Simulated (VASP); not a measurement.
# MoSe2: excitons from the Bethe-Salpeter equation, part 2 of 4

What does the electron-hole attraction do to the spectrum of MoSe2? The cell has space group P6_3/mmc. The start is a cell from a database of measured crystal structures.

VASP 6.6.1, plane waves and PAW; the level of theory is named at each step.

So far. Step 2 (Relaxation): At LDA, with these data sets, the largest force is down to 3.4e-4 eV/Å.

The database entry behind the starting cell has ideal inner coordinates that were not refined, so it need not match the best structure at ambient conditions.

## Step 3: Ground state

This step: LDA, no spin polarisation; plane waves and PAW (Mo_sv_GW, Se_GW) (VASP 6.6.1).

The orbitals come from a self-consistent LDA run with a tight EDIFF and a narrow smearing. KPOINTS_OPT adds the bands along a path, which shows whether the mesh holds the band edges.

Contents of INCAR:

```
SYSTEM = MoSe2
PREC = Accurate
ENCUT = 370
EDIFF = 1E-08
NELM = 100
ISMEAR = 0
SIGMA = 0.01
LREAL = .FALSE.
ALGO = Normal
GGA = CA
NBANDS = 32
LASPH = .TRUE.
LORBIT = 11
LWAVE = .TRUE.
LCHARG = .FALSE.
KPAR = 8
```

Contents of POSCAR:

```
MoSe2
1.0
    3.2880000000      0.0000000000      0.0000000000
   -1.6440000000      2.8474915276      0.0000000000
    0.0000000000      0.0000000000     12.9000000000
Mo Se
2 4
Direct
    0.6666666667      0.3333333333      0.7500000000
    0.3333333333      0.6666666667      0.2500000000
    0.6666666667      0.3333333333      0.3779812664
    0.3333333333      0.6666666667      0.8779812664
    0.6666666667      0.3333333333      0.1220187336
    0.3333333333      0.6666666667      0.6220187336
```

Contents of KPOINTS:

```
Automatic mesh
0
Gamma
6 6 2
0 0 0
```

Contents of KPOINTS_OPT:

```
Line mode
12
Line-mode
Reciprocal
  0.00000000   0.00000000   0.00000000 GAMMA
  0.50000000   0.00000000   0.00000000 M

  0.50000000   0.00000000   0.00000000 M
  0.33333333   0.33333333   0.00000000 K

  0.33333333   0.33333333   0.00000000 K
  0.00000000   0.00000000   0.00000000 GAMMA

  0.00000000   0.00000000   0.00000000 GAMMA
  0.00000000   0.00000000   0.50000000 A

  0.00000000   0.00000000   0.50000000 A
  0.50000000   0.00000000   0.50000000 L

  0.50000000   0.00000000   0.50000000 L
  0.33333333   0.33333333   0.50000000 H

  0.33333333   0.33333333   0.50000000 H
  0.00000000   0.00000000   0.50000000 A

  0.50000000   0.00000000   0.50000000 L
  0.50000000   0.00000000   0.00000000 M

  0.33333333   0.33333333   0.00000000 K
  0.33333333   0.33333333   0.50000000 H
```

Potentials, in the order of the species: Mo_sv_GW and Se_GW (LDA family, release 64).

Command:

```
$ mpirun -np 8 vasp_std
```

The program printed:

```text
[banner, memory and clock lines left out]
running    8 mpi-ranks, on    1 nodes
 distrk:  each k-point on    1 cores,    8 groups
 distr:  one band on    1 cores,    1 groups

 POSCAR found type information on POSCAR MoSe
 POSCAR found :  2 types and       6 ions
 [... a notice as in an earlier step ...]

 LDA part: xc-table for (Slater(with rela. corr.)+CA(PZ))
 , standard interpolation
 POSCAR, INCAR and KPOINTS ok, starting setup
 FFT: planning ... GRIDC
 FFT: planning ... GRID_SOFT
 FFT: planning ... GRID
 WAVECAR not read
 entering main loop
       N       E                     dE             d eps       ncg     rms          rms(c)
DAV:   1     0.369900696578E+03    0.36990E+03   -0.24039E+04  1032   0.120E+03
DAV:   2    -0.180507052404E+02   -0.38795E+03   -0.37909E+03  1360   0.494E+02
DAV:   3    -0.509632320332E+02   -0.32913E+02   -0.32661E+02  1248   0.127E+02
DAV:   4    -0.525815108345E+02   -0.16183E+01   -0.16131E+01  1392   0.320E+01
DAV:   5    -0.526612616907E+02   -0.79751E-01   -0.79622E-01  1448   0.588E+00    0.135E+01
DAV:   6    -0.487236282148E+02    0.39376E+01   -0.45022E+01  1560   0.434E+01    0.742E+00
DAV:   7    -0.469896486543E+02    0.17340E+01   -0.11888E+01  1584   0.228E+01    0.357E+00
DAV:   8    -0.469007305231E+02    0.88918E-01   -0.78280E-01  1216   0.510E+00    0.786E-01
DAV:   9    -0.469033954137E+02   -0.26649E-02   -0.72840E-02  1520   0.144E+00    0.379E-01
DAV:  10    -0.469013525952E+02    0.20428E-02   -0.12963E-02  1584   0.988E-01    0.130E-01
DAV:  11    -0.469012470860E+02    0.10551E-03   -0.19908E-03  1496   0.334E-01    0.513E-02
DAV:  12    -0.469011901804E+02    0.56906E-04   -0.31930E-04  1432   0.105E-01    0.886E-03
DAV:  13    -0.469011923225E+02   -0.21421E-05   -0.50419E-05  1544   0.336E-02    0.583E-03
DAV:  14    -0.469011919843E+02    0.33818E-06   -0.35042E-06  1504   0.140E-02    0.167E-03
DAV:  15    -0.469011919837E+02    0.63119E-09   -0.35715E-07  1112   0.385E-03    0.927E-04
DAV:  16    -0.469011919719E+02    0.11779E-07   -0.13596E-07  1224   0.219E-03    0.336E-04
DAV:  17    -0.469011919726E+02   -0.73214E-09   -0.94980E-09   784   0.655E-04
   1 F= -.46901192E+02 E0= -.46901192E+02  d E =-.282057E-63
 Start KPOINTS_OPT (optional k-point list driver)
k-point batch [1-14\108]
       N       E                     dE             ncg
DAV:   1    -0.136679042355E+04   -0.13414E+05     1064
DAV:   2    -0.683845444296E+04   -0.54717E+04     1328
DAV:   3    -0.731600323691E+04   -0.47755E+03     1256
DAV:   4    -0.734328167417E+04   -0.27278E+02     1448
DAV:   5    -0.734442977611E+04   -0.11481E+01     1416
DAV:   6    -0.734450477445E+04   -0.74998E-01     1504
DAV:   7    -0.734451062291E+04   -0.58485E-02     1384
DAV:   8    -0.734451146451E+04   -0.84159E-03     1536
DAV:   9    -0.734451157072E+04   -0.10622E-03     1224
DAV:  10    -0.734451158218E+04   -0.11450E-04     1256
DAV:  11    -0.734451158360E+04   -0.14260E-05      856
DAV:  12    -0.734451158380E+04   -0.19801E-06      784
DAV:  13    -0.734451158383E+04   -0.27298E-07      768
DAV:  14    -0.734451158383E+04   -0.47712E-08      784
[...]
k-point batch [99-108\108]
       N       E                     dE             ncg
DAV:   1     0.545861202379E+04   -0.19566E+05      744
DAV:   2     0.180601465880E+04   -0.36526E+04      952
DAV:   3     0.150312686982E+04   -0.30289E+03      872
DAV:   4     0.148493091198E+04   -0.18196E+02     1000
DAV:   5     0.148399142233E+04   -0.93949E+00     1016
DAV:   6     0.148393677099E+04   -0.54651E-01     1016
DAV:   7     0.148393224799E+04   -0.45230E-02      976
DAV:   8     0.148393175751E+04   -0.49048E-03     1008
DAV:   9     0.148393171557E+04   -0.41943E-04      856
DAV:  10     0.148393171134E+04   -0.42266E-05      856
DAV:  11     0.148393171096E+04   -0.37576E-06      560
DAV:  12     0.148393171092E+04   -0.38373E-07      576
DAV:  13     0.148393171092E+04   -0.44568E-08      552
 writing wavefunctions
```

It took 24 s on 8 MPI ranks of Intel Xeon 6975P-C (Granite Rapids), shared host; peak memory 1.9 GiB.

From OUTCAR (step 3):

```text
 Found     14 irreducible k-points:

   k-points           NKPTS =     14   k-points in BZ     NKDIM =     14   number of bands    NBANDS=     32

   ENCUT  =  370.0 eV  27.19 Ry    5.21 a.u.   5.16  5.16 20.23*2*pi/ulx,y,z

   NELECT =      52.0000    total number of electrons

 E-fermi :   6.5257

 k-point     1 :       0.0000    0.0000    0.0000
  band No.  band energies     occupation
    ...
     22       4.7979      2.00000
     23       4.7979      2.00000
     24       5.2713      2.00000
     25       5.6182      2.00000
     26       6.4087      2.00000
     27       8.8497      0.00000
     28       8.8509      0.00000
     29       8.9140      0.00000
     30       8.9229      0.00000
     31       9.0735      0.00000
    ...

 k-point     2 :       0.1667    0.0000    0.0000
  band No.  band energies     occupation
    ...
     22       4.2687      2.00000
     23       4.6974      2.00000
     24       5.2905      2.00000
     25       5.6208      2.00000
     26       5.7481      2.00000
     27       7.9449      0.00000
     28       8.2614      0.00000
     29       8.5218      0.00000
     30       8.5420      0.00000
     31       8.6485      0.00000
    ...

  Total       -2.3291934     -2.3291934     -1.0397941      0.0000000      0.0000000      0.0000000
  in kB      -30.8981288    -30.8981288    -13.7934844      0.0000000      0.0000000      0.0000000
  external PRESSURE =     -25.1965806 kB  Pullay stress =       0.0000000 kB

  energy-cutoff  :      370.00
  volume of cell :      120.78
      direct lattice vectors                 reciprocal lattice vectors
     3.288000000  0.000000000  0.000000000     0.304136253  0.175593148  0.000000000
    -1.644000000  2.847491528  0.000000000     0.000000000  0.351186295  0.000000000
     0.000000000  0.000000000 12.900000000     0.000000000  0.000000000  0.077519380

 POSITION                                       TOTAL-FORCE (eV/Angst)
 -----------------------------------------------------------------------------------
      1.64400      0.94916      9.67500        -0.000000      0.000000     -0.000000
     -0.00000      1.89833      3.22500         0.000000     -0.000000     -0.000000
      1.64400      0.94916      4.87596         0.000000      0.000000     -0.040639
     -0.00000      1.89833     11.32596         0.000000     -0.000000     -0.040639
      1.64400      0.94916      1.57404        -0.000000      0.000000      0.040639
     -0.00000      1.89833      8.02404         0.000000      0.000000      0.040639
 -----------------------------------------------------------------------------------
    total drift:                               -0.000000      0.000000     -0.000000

  FREE ENERGIE OF THE ION-ELECTRON SYSTEM (eV)
  ---------------------------------------------------
  free  energy   TOTEN  =       -46.9011919726 eV

  energy  without entropy=      -46.9011919726  energy(sigma->0) =      -46.90119197

 total charge
# of ion       s       p       d       f       tot
--------------------------------------------------
    1        2.097   6.024   3.099   0.022  11.241
    2        2.097   6.024   3.099   0.022  11.241
    3        1.473   2.293   0.066   0.000   3.833
    4        1.473   2.293   0.066   0.000   3.833
    5        1.473   2.293   0.066   0.000   3.833
    6        1.473   2.293   0.066   0.000   3.833
--------------------------------------------------
tot         10.088  21.219   6.464   0.043  37.813

[... 4 parts as in an earlier step ...]

[... 7 further parts left out ...]
```

Numbers from this step:

* free energy (TOTEN): -46.90 eV
* Fermi energy: 6.526 eV
* pressure: -2.520 GPa
* least gap on mesh and path: 0.7634 eV
* least direct gap on mesh and path: 1.417 eV

The highest empty bands on the path are converged less tightly, to about 0.1 eV. Electronic bands along the path, in eV, zero at the valence-band top; v1 is the highest filled band, c1 the lowest empty one:

```csv
point,v4,v3,v2,v1,c1,c2,c3,c4
Γ,-1.61,-1.14,-0.79,0.00,2.44,2.45,2.51,2.55
M,-1.23,-1.23,-1.13,-0.99,1.47,1.52,1.76,2.08
K,-2.40,-2.40,-0.57,-0.37,1.05,1.05,1.60,2.64
Γ,-1.61,-1.14,-0.79,0.00,2.44,2.44,2.51,2.51
A,-1.63,-1.63,-0.18,-0.18,2.46,2.46,2.46,2.47
L,-1.17,-1.17,-1.11,-1.11,1.49,1.49,1.94,1.94
H,-2.57,-2.57,-0.49,-0.49,1.05,1.05,2.09,2.09
A,-1.63,-1.63,-0.18,-0.18,2.46,2.46,2.47,2.50
jump to L,-1.17,-1.17,-1.11,-1.11,1.49,1.49,1.94,1.94
M,-1.23,-1.23,-1.13,-0.99,1.47,1.52,1.76,2.08
jump to K,-2.40,-2.40,-0.57,-0.37,1.05,1.05,1.60,2.64
H,-2.57,-2.57,-0.49,-0.49,1.05,1.05,2.09,2.09
```

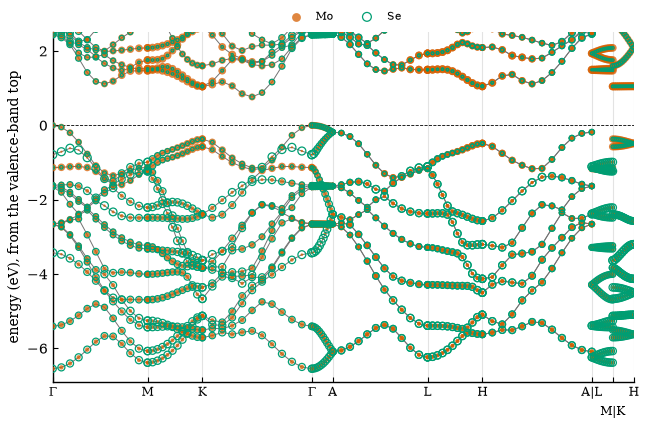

Electronic bands along the path; dots are coloured as in the legend, and their area grows with the weight.

The cell has a gap of 0.763 eV on mesh and path and a pressure of -2.5 GPa, which holds the misfit of the given cell and coordinates with this functional, and any error of cutoff, mesh and data sets. Spin-orbit coupling is left out, which can shift or reorder these edges.

## Step 4: Empty bands

ALGO = Exact makes the empty bands from the converged ground state in one step. LOPTICS writes the k-derivatives of the orbitals (WAVEDER), which give the long-wavelength limit of the screening.

Contents of INCAR:

```
SYSTEM = MoSe2
PREC = Accurate
ENCUT = 370
ISMEAR = 0
SIGMA = 0.01
LREAL = .FALSE.
GGA = CA
NBANDS = 280
LASPH = .TRUE.
ALGO = Exact
NELM = 1
LWAVE = .TRUE.
LCHARG = .FALSE.
LOPTICS = .TRUE.
NEDOS = 1000
CSHIFT = 0.1
```

POSCAR is that of step 3.

KPOINTS is that of step 3.

Command:

```
$ mpirun -np 8 vasp_std
```

The program printed:

```text
[banner, memory and clock lines left out]
running    8 mpi-ranks, on    1 nodes
 distrk:  each k-point on    8 cores,    1 groups
 distr:  one band on    1 cores,    8 groups

 POSCAR found type information on POSCAR MoSe
 POSCAR found :  2 types and       6 ions
 [... a notice as in an earlier step ...]

 LDA part: xc-table for (Slater(with rela. corr.)+CA(PZ))
 , standard interpolation
 found WAVECAR, reading the header
  number of bands has changed, file:    32 present:   280
  trying to continue reading WAVECAR, but it might fail
 POSCAR, INCAR and KPOINTS ok, starting setup
 FFT: planning ... GRIDC
 FFT: planning ... GRID_SOFT
 FFT: planning ... GRID
 reading WAVECAR
 random initialization beyond band           32
 the WAVECAR file was read successfully
 initial charge from wavefunction
 entering main loop
       N       E                     dE             d eps       ncg     rms          rms(c)
DIA:   1    -0.469011919819E+02   -0.46901E+02    0.00000E+00     0   0.000E+00
   1 F= -.46901192E+02 E0= -.46901192E+02  d E =-.259093E-29
 writing wavefunctions
 optical routines
 imaginary and real dielectric function
 recalculating local potential from charge density
 direction            1
 direction            2
 direction            3
```

The job ended after 19 s (8 MPI ranks; peak memory 2.6 GiB).

From OUTCAR (step 4):

```text
 Found     14 irreducible k-points:

   k-points           NKPTS =     14   k-points in BZ     NKDIM =     14   number of bands    NBANDS=    280

   NELECT =      52.0000    total number of electrons

 E-fermi :   6.4854

 k-point     1 :       0.0000    0.0000    0.0000
  band No.  band energies     occupation
    ...
     22       4.7979      2.00000
     23       4.7979      2.00000
     24       5.2714      2.00000
     25       5.6182      2.00000
     26       6.4088      2.00000
     27       8.8492      0.00000
     28       8.8492      0.00000
     29       8.9138      0.00000
     30       8.9138      0.00000
     31       9.0578      0.00000
    ...

 k-point     2 :       0.1667    0.0000    0.0000
  band No.  band energies     occupation
    ...
     22       4.2688      2.00000
     23       4.6974      2.00000
     24       5.2905      2.00000
     25       5.6207      2.00000
     26       5.7482      2.00000
     27       7.9449      0.00000
     28       8.2615      0.00000
     29       8.5218      0.00000
     30       8.5420      0.00000
     31       8.6474      0.00000
    ...

  Total       -2.3314842     -2.3314842     -1.0446894      0.0000000     -0.0000000      0.0000000
  in kB      -30.9285171    -30.9285171    -13.8584227      0.0000000     -0.0000000      0.0000000
  external PRESSURE =     -25.2384856 kB  Pullay stress =       0.0000000 kB

 POSITION                                       TOTAL-FORCE (eV/Angst)
 -----------------------------------------------------------------------------------
      1.64400      0.94916      9.67500         0.000000      0.000000      0.000000
     -0.00000      1.89833      3.22500         0.000000     -0.000000      0.000000
      1.64400      0.94916      4.87596         0.000000     -0.000000     -0.040550
     -0.00000      1.89833     11.32596        -0.000000      0.000000     -0.040550
      1.64400      0.94916      1.57404         0.000000     -0.000000      0.040550
     -0.00000      1.89833      8.02404        -0.000000      0.000000      0.040550
 -----------------------------------------------------------------------------------
    total drift:                               -0.000000      0.000000     -0.000000

  FREE ENERGIE OF THE ION-ELECTRON SYSTEM (eV)
  ---------------------------------------------------
  free  energy   TOTEN  =       -46.9011919819 eV

  energy  without entropy=      -46.9011919819  energy(sigma->0) =      -46.90119198

 plasma frequency squared (from intraband transitions) (eV^2)
  --------------------------------------------------------------------------------------
       0.000       0.000       0.000
      -0.000       0.000      -0.000
       0.000       0.000       0.000

[... 8 parts as in an earlier step ...]

[... 5 further parts left out ...]
```

WAVECAR now holds 280 bands for 52 electrons. Its independent-particle dielectric tensor has xx, yy, zz = 18.2, 18.2, 11.8 on this mesh, which isn't tested for convergence in mesh or bands and lacks local fields.

(Part 2 of 4 ends here.)

[Lines on the potential files, build, host, timing and source positions are cut from VASP's logs without a mark.]

[Logs are printed without paths, hosts, clocks, repeated set-up lines and the standing remarks that a program may print on its own settings, such as how far it seeks lower states.]

[Hosts, paths, dates, database ids (printed as entryN), source tags and the programs' standing remarks are cut or masked in the printed files.]

[Pressures printed for these runs are not shown converged in the cutoff: they can be off by several GPa and have the wrong sign.]

[In band tables of VASP the shares of atoms and orbitals are scaled to a sum of 1 inside the atoms' spheres.]
